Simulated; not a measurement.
# WP₂: phonon dispersion

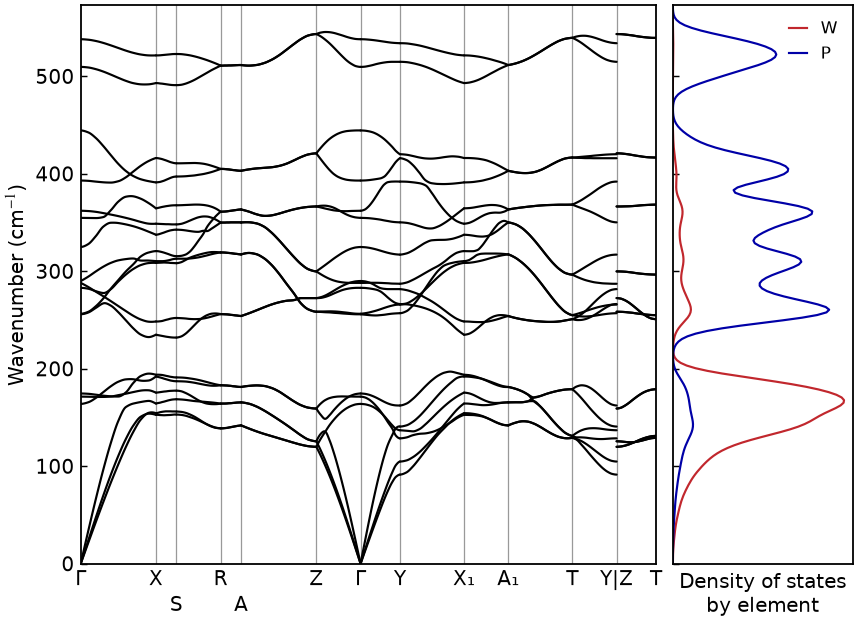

WP₂, orthorhombic, space group Cmc2₁ (No. 36), a = 3.149 Å, b = 11.134 Å and c = 4.955 Å. The phonons were computed with PBEsol from force constants that density-functional perturbation theory gave on 4 × 4 × 2 wavevectors (a plane-wave cutoff of 420 eV and 12 × 12 × 8 k-points), at the computed lattice constants. The density of states beside it is slightly smoothed.

A gap from 444 to 491 cm⁻¹ parts the lower 16 branches from the upper 2. P takes the larger part on both sides of the gap: about 65 % under it and nearly 100 % over it. With these modes the heat capacity at 300 K is 84 % of the Dulong–Petit value. The zero-point energy comes to 54 meV per atom.

Measured cost: 29 s on 1 × NVIDIA GB200 (shared by up to 2 runs) with 16 threads of Arm Neoverse V2, shared host (DFPT phonons, PBEsol, P2W, 6 atoms, k-mesh 12×12×8, cutoff 420 eV, q-mesh 4×4×2).
